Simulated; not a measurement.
## V_O in ZnO (P6_3mc): charge-transition levels and formation energies

Wanted: the transition levels of a vacancy in ZnO (P6_3mc), from a cell of 72 host atoms with 1 O taken out.

Method: place-levels on r2SCAN runs: charge-transition levels and formation energies with image-charge correction and potential alignment at the atomic sites; PAW set soft_1.

The experiments to compare with:

“Band structure of ZnO from resonant x-ray emission spectroscopy” (2008, arxiv:0805.4641) quotes from earlier work for ZnO, wurtzite (bulk crystal): band gap (fundamental direct gap at Gamma, experimental literature value) 3.4 eV [Rounded literature value quoted in passing for comparison with theory; sample, method and …].

Report form: the programs' logs are mostly left out.

## (1) Set-up

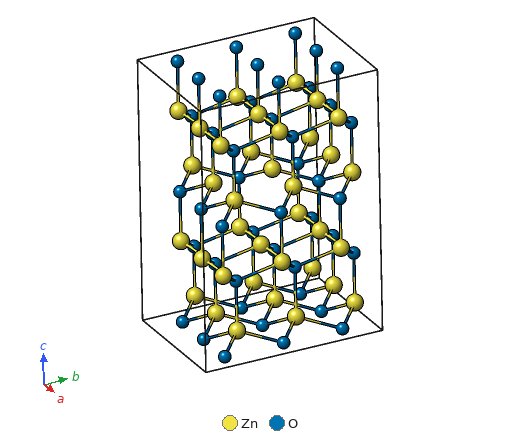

Start, viewed slightly off an axis; zinc yellow, oxygen blue. Some periodic images of atoms are drawn too.

The cell holds 71 atoms: 36 Zn and 35 O. Its edges and angles: a = 9.705 Å, b = 9.705 Å, c = 10.424 Å, α = 90.0°, β = 90.0°, γ = 120.0°. It derives from ZnO (space group P6_3mc). Nearest the centre at fractional (0.556, 0.444, 0.440): Zn30 at 1.97 Å, Zn61 at 1.97 Å, Zn37 at 1.97 Å, Zn33 at 1.98 Å, O59 at 3.21 Å, O28 at 3.21 Å, O35 at 3.21 Å, O32 at 3.21 Å.

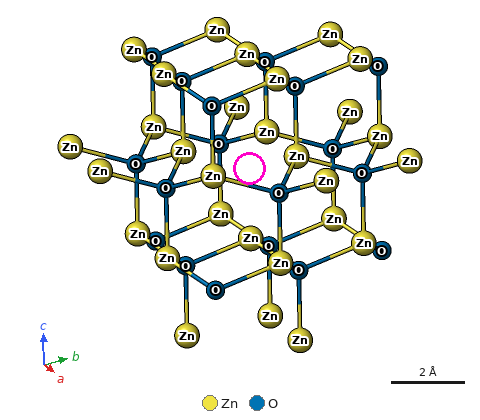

The atoms within 5 Å of the centre. A ring marks the centre wherever it is empty.

Known beforehand: the electronic dielectric constant, (5.30, 5.30, 5.34), and the static one, (10.07, 10.07, 10.93), from a response run on this crystal (DFPT, PBEsol) at that run's own cell.

The cell's shortest repeat is 9.7 Å.

## (2) The runs of each charge state

A transition level is the Fermi level at which two charge states cost the same, so each charge needs its own total energy, at its own relaxed structure.

Each atom starts 0.05 Å or so off its site in a random direction: a symmetric start keeps its symmetry, and would miss off-centre moves and Jahn–Teller distortions. Forces are taken at one point at (¼, ¼, ¼). The cell holds 1 electron more than the neutral one, with a uniform background that keeps it neutral on the whole. The electron count is odd, so at least one spin is unpaired; this run locks the moment at 1 μB.

The sampling was tested on the host first: at the k-points planned (1x1x1 shifted 0.25 0.25 0.25) its energy lies -0.008 eV an atom from the dense-mesh value, under the bound of 0.02 eV set for this test; that bounds the host's error, not the defect's.

One of the inputs; charge, spin and start change from state to state.

The input, qm1_M1.relax/input.yaml:

```yaml
crystal:
  lattice:
    - [9.70468648, 0.0, 0.0]
    - [-4.85234324, 8.40450503, 0.0]
    - [0.0, 0.0, 10.424417]
  atoms:
    - { symbol: Zn, position: [0.22222222, 0.11111111, 0.25020876] }
    - { symbol: Zn, position: [0.11111111, 0.22222222, 0.00020876] }
    - { symbol: O, position: [0.22222222, 0.11111111, 0.43994624] }
[... 2 atom lines left out ...]
    - { symbol: Zn, position: [0.11111111, 0.22222222, 0.50020876] }
[... 4 atom lines left out ...]
    - { symbol: O, position: [0.22222222, 0.44444444, 0.43994624] }
[... 15 atom lines left out ...]
    - { symbol: O, position: [0.55555556, 0.11111111, 0.43994624] }
    - { symbol: O, position: [0.44444444, 0.22222222, 0.18994624] }
[... 1 atom line left out ...]
    - { symbol: Zn, position: [0.44444444, 0.22222222, 0.50020876] }
[... 1 atom line left out ...]
    - { symbol: O, position: [0.44444444, 0.22222222, 0.68994624] }
    - { symbol: Zn, position: [0.55555556, 0.44444444, 0.25020876] }
[... 1 atom line left out ...]
    - { symbol: O, position: [0.44444444, 0.55555556, 0.18994624] }
    - { symbol: Zn, position: [0.55555556, 0.44444444, 0.75020876] }
    - { symbol: Zn, position: [0.44444444, 0.55555556, 0.50020876] }
[... 1 atom line left out ...]
    - { symbol: O, position: [0.44444444, 0.55555556, 0.68994624] }
[... 2 atom lines left out ...]
    - { symbol: O, position: [0.55555556, 0.77777778, 0.43994624] }
[... 10 atom lines left out ...]
    - { symbol: Zn, position: [0.77777778, 0.22222222, 0.50020876] }
[... 4 atom lines left out ...]
    - { symbol: O, position: [0.88888889, 0.44444444, 0.43994624] }
    - { symbol: O, position: [0.77777778, 0.55555556, 0.18994624] }
[... 1 atom line left out ...]
    - { symbol: Zn, position: [0.77777778, 0.55555556, 0.50020876] }
[... 1 atom line left out ...]
    - { symbol: O, position: [0.77777778, 0.55555556, 0.68994624] }
[... 2 atom lines left out ...]
    - { symbol: O, position: [0.88888889, 0.77777778, 0.43994624] }
[... 2 atom lines left out ...]
    - { symbol: Zn, position: [0.77777778, 0.88888889, 0.50020876] }
[... 1 atom line left out ...]
    - { symbol: O, position: [0.77777778, 0.88888889, 0.68994624] }
  host:
    repeats: [3, 3, 2]
    atoms:
      - { symbol: Zn, position: [0.66666667, 0.33333333, 0.50041752] }
      - { symbol: Zn, position: [0.33333333, 0.66666667, 0.00041752] }
      - { symbol: O, position: [0.66666667, 0.33333333, 0.87989248] }
      - { symbol: O, position: [0.33333333, 0.66666667, 0.37989248] }
total_charge: -1
basis:
  ecutwfc: 500
  xc_grid: 2
hamiltonian:
  xc: r2scan
  pseudopotentials: { kind: paw, paw: { folder: soft_1 } }
kpoints:
  mp_grid: { grid: [1, 1, 1], shift: [0.25, 0.25, 0.25] }
magnetization:
  spin_polarized: true
  initial_magnetization: 1
  spin_locking: { lock_magnetization: hard }
scf:
  occupations: { method: fixed }
  max_iter: 60
output:
  forces: true
  charged_corrections:
    epsilon: [5.3, 5.3, 5.34]
    static_epsilon: [10.07, 10.07, 10.93]
    defect_position: [0.555556, 0.444444, 0.439946]
relax:
  f_tol: 0.02
  max_steps: 80
  random_displacement: { amplitude: 0.05, seed: 7508 }
checkpoint:
  write: "../qm1_M1.relax.run"
  compress: false
  write_wavefunctions: true
  write_every: 100000
```

Command:

```
dft run input.yaml --threads 4 --pin off --max-ram 15073MiB --backend cpu --events-out ev --progress --plain --runs-dir out
```

Defect states can disperse in a cell of this size, so the energy is taken again at a 2×2×2 shifted mesh, on the relaxed structure.

The run of this state that the levels use, under r2SCAN:

The input, qm1_M1.point/input.yaml:

```yaml
crystal:
  checkpoint: "../qm1_M1.relax.run"
  host: checkpoint
total_charge: -1
basis:
  ecutwfc: 500
  xc_grid: 2
hamiltonian:
  xc: r2scan
  pseudopotentials: { kind: paw, paw: { folder: soft_1 } }
kpoints:
  mp_grid: { grid: [2, 2, 2], shift: [0.5, 0.5, 0.5] }
magnetization:
  spin_polarized: true
  initial_magnetization: 1
  spin_locking: { lock_magnetization: hard }
scf:
  occupations: { method: fermi_dirac, width: 0.01 }
  max_iter: 60
output:
  forces: true
  eigenvalues: true
  charged_corrections:
    epsilon: [5.3, 5.3, 5.34]
    static_epsilon: [10.07, 10.07, 10.93]
    defect_position: [0.555556, 0.444444, 0.439946]
  eigenstates: { localisation: true }
  populations: true
  efg: {}
checkpoint:
  read: "../qm1_M1.relax.run"
  write: "../qm1_M1.point.run"
  compress: false
  write_wavefunctions: false
  write_every: 100000
```

Relaxations under r2SCAN at one point at (¼, ¼, ¼); times on 4 threads of Arm Neoverse V2, shared host:

```
charge  moment (μB)  occupations    outcome  steps  largest displacement against the far atoms (Å)     time
    −1            1        fixed  converged      6                                            0.28  6.6 min
     0            0        fixed  converged      5                                            0.26  2.6 min
    +1            1        fixed  converged      5                                            0.08  5.8 min
    +2            0        fixed  converged      5                                            0.47  2.7 min
```

Single points under r2SCAN at a 2×2×2 shifted mesh; times on 4 threads of Arm Neoverse V2, shared host:

```
charge  moment (μB)  occupations    outcome     time
    −1            1  fermi-dirac  converged    7 min
     0            0  fermi-dirac  converged  2.7 min
    +1            1  fermi-dirac  converged  6.2 min
    +2            0  fermi-dirac  converged  2.7 min
```

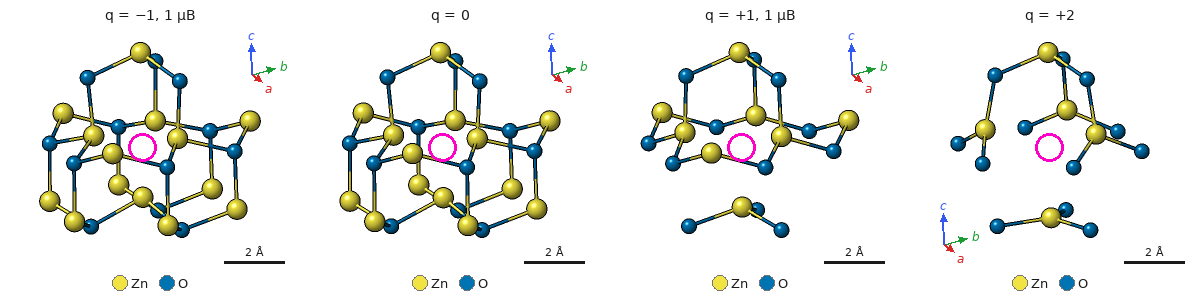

The structures near the centre after relaxation with r2SCAN, by charge. A ring marks the centre wherever it is empty.

Distances (Å) from the ideal centre to the nearest atoms after relaxation with r2SCAN:

```
charge  moment (μB)       1.       2.       3.       4.      5.      6.
    −1            1  Zn 1.71  Zn 1.74  Zn 1.75  Zn 1.75  O 3.12  O 3.13
     0            0  Zn 1.71  Zn 1.76  Zn 1.76  Zn 1.77  O 3.13  O 3.13
    +1            1  Zn 2.03  Zn 2.05  Zn 2.05  Zn 2.06  O 3.18  O 3.18
    +2            0  Zn 2.37  Zn 2.38  Zn 2.39  Zn 2.45  O 3.21  O 3.21
```

## (3) place-levels, r2SCAN

A charged cell interacts with its images and the background, and its potential has another zero than the host's. place-levels removes the first by a point-charge model, screened by the static dielectric constant since the ions have relaxed around the charge, and the second by comparing potentials at atoms far from the defect.

The host is a run of the defect-free crystal in the same cutoffs, grids and k-points, so that basis and sampling errors cancel in part in the differences. The host is run in a cell of 4 atoms on a matching mesh. Its band edges are searched through the zone by a band path, so the gap is smaller than, or equal to, that on the mesh. Chemical potentials are energies per atom of O (O2 molecule), run with the same functional and cutoff.

The input, levels.point.yaml:

```yaml
host:
  run: host.point.run
states: [qm1_M1.point.run, q0.point.run, qp1_M1.point.run, qp2.point.run]
geometry_from:
  qm1_M1.point.run: qm1_M1.relax.run
  q0.point.run: q0.relax.run
  qp1_M1.point.run: qp1_M1.relax.run
  qp2.point.run: qp2.relax.run
  host.point.run: host.relax.run
chemical_potentials:
  O:
    energy: -565.989614
    dataset: <sha256 of the dataset>
epsilon: [5.3, 5.3, 5.34]
static_epsilon: [10.07, 10.07, 10.93]
vertical:
  - { from: qm1_M1.point.run, to: qm1_M1.point_neutral.run }
  - { from: qp1_M1.point.run, to: qp1_M1.point_neutral.run }
  - { from: qp2.point.run, to: qp2.point_neutral.run }
```

Command:

```
dft place-levels levels.point.yaml -- --threads 4 --pin off --max-ram 15073MiB
```

It took 0.41 s on 4 threads of Arm Neoverse V2, shared host.

Under r2SCAN the gap is 1.23 eV, (+2/+1) 0.95, (+1/0) 0.45, (0/−1) 1.27 (outside the gap) (with band filling) eV; the steps are inverted, so the lowest state changes at (+2/0) 0.70 eV.

Levels between the charges placed, in eV above the valence top:

```
        gap (eV)  (+2/+1)  (+1/0)  (0/−1)
r2SCAN      1.23     0.95    0.45    1.27
```

Corrections by state:

```
charge  moment (μB)  image terms and alignment (eV)  band filling (eV)                                  ε used  over the lowest of its charge, as the program ranks them, band filling apart (eV)
    +2          0.0                           0.516                  -  principal values (10.07, 10.07, 10.93)                                                                              0.000
    +1          1.0                           0.105                  -  principal values (10.07, 10.07, 10.93)                                                                              0.000
     0          0.0                           0.000                  -                                       -                                                                              0.000
    −1          1.0                           0.197             -1.224  principal values (10.07, 10.07, 10.93)                                                                              0.000
```

The charged structures listed were also run neutral, and place-levels reads from each pair, by the potential or the spins, how wide the charge is by which they differ; that can be the carrier of either run.

```
charge  rms radius (Å)  spread where it is widest against the cell (Å)  wide from (Å)  reading
    +2             3.9                                            2.16           1.46     wide
    +1             2.3                                            1.34           1.46   narrow
    −1             6.3                                            3.51           1.46     wide
```

The neutral runs of these pairs need not share the spin of the lowest neutral state, and very wide values only mean spread over the cell.

From the program's caveats on the states, each cut to its opening words:

- charge +2: it parts from the run at its places by a charge that spreads by about 2.2 Å along one vector (1.5 Å or more is wide), by its potential at epsilon [5.3, 5.3, [...]
- charge +2: its alignment with the host at atomic sites is doubtful: the mean over the far sites moves by -0.0588 eV from their farther parts to their nearer, more than [...]
- charge +1 (1 μB), −1 (1 μB): flagged: stability check not made
- charge 0: its displacements don't fall off away from the defect: farther atoms stand 0.015 Å off the host's places
- charge −1 (1 μB): it parts from the run at its places by a charge that spreads by about 3.5 Å along one vector (1.5 Å or more is wide), by its potential at epsilon [5.3, 5.3, [...]
- charge −1 (1 μB): a band-filling correction moves a carrier to the host's band edge, which changes its energy by -1.224 eV
- charge −1 (1 μB): its alignment with the host at atomic sites is doubtful: the mean over the far sites moves by -0.0601 eV from their farther parts to their nearer, more than [...]
- charge −1 (1 μB): its displacements don't fall off away from the defect: farther atoms stand 0.017 Å off the host's places
- charge −1 (1 μB): its moments are held at its close (magnetization.spin_locking), by a field of 0.169 eV a Bohr magneton, and its energy and levels are of the state that this [...]

The host's formation energy from the elements is -1.633 eV per atom; it sets how far the chemical potentials can move.

Limit set by the element alone; other compounds of these elements are not counted. Chemical potentials from the elements' reference states: O 0.00 eV, Zn -3.27 eV. Formation energies (O-rich), with the Fermi level at the valence top and at the conduction bottom (gap 1.23 eV):

```
charge  at valence top (eV)  at conduction bottom (eV)  correction included (eV)
    +2                 2.72                       5.19                      0.52
    +1                 3.67                       4.91                      0.10
     0                 4.12                       4.12                      0.00
    −1                 5.39                       4.16                     -1.03
```

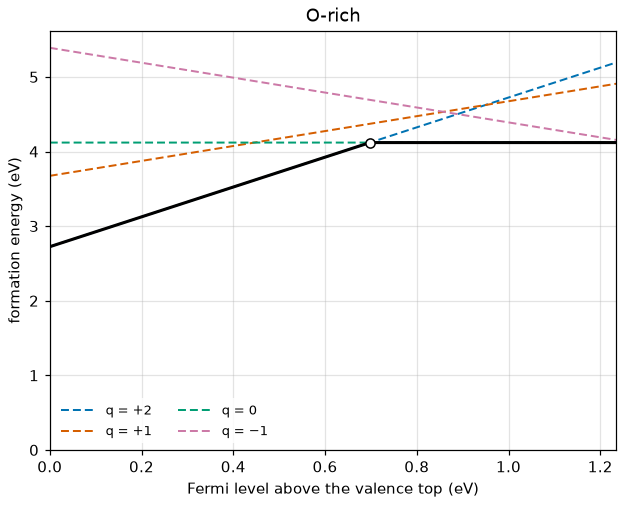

Formation energy against Fermi level; the thick line follows the lowest charge state and circles mark the transition levels.

Limit set by the element alone; other compounds of these elements are not counted. Chemical potentials from the elements' reference states: Zn 0.00 eV, O -3.27 eV. Formation energies (Zn-rich), with the Fermi level at the valence top and at the conduction bottom (gap 1.23 eV):

```
charge  at valence top (eV)  at conduction bottom (eV)  correction included (eV)
    +2                -0.54                       1.93                      0.52
    +1                 0.41                       1.64                      0.10
     0                 0.85                       0.85                      0.00
    −1                 2.12                       0.89                     -1.03
```

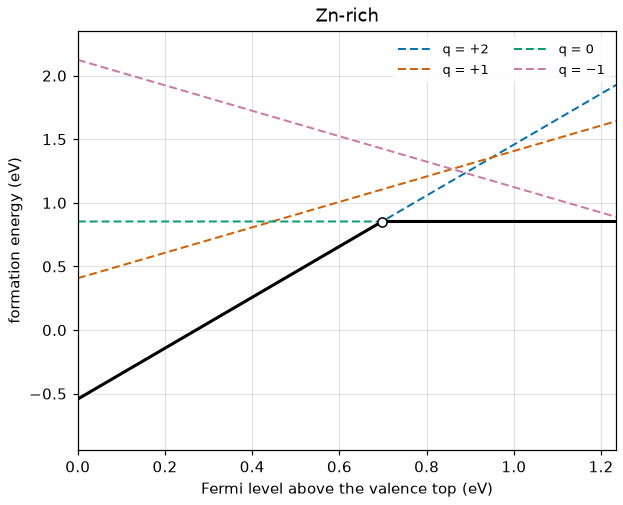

Formation energy against Fermi level; the thick line follows the lowest charge state and circles mark the transition levels.

(Part 1 of 2 ends here.)

[Logs are printed without paths, hosts, clocks, repeated set-up lines and the standing remarks that a program may print on its own settings, such as how far it seeks lower states.]

[Hosts, paths, dates, database ids (printed as entryN), source tags and the programs' standing remarks are cut or masked in the printed files.]

[Where a table of states has a column of steps, it counts the stored structures, which are thinned; the runs took as many ionic steps or more.]

[A defect's name tells the site on which it was built; relaxed atoms can leave that site.]

[For some hosts the program warned that the k-mesh of the response run may be too coarse for force constants and the static dielectric constant; such warnings are not shown here.]
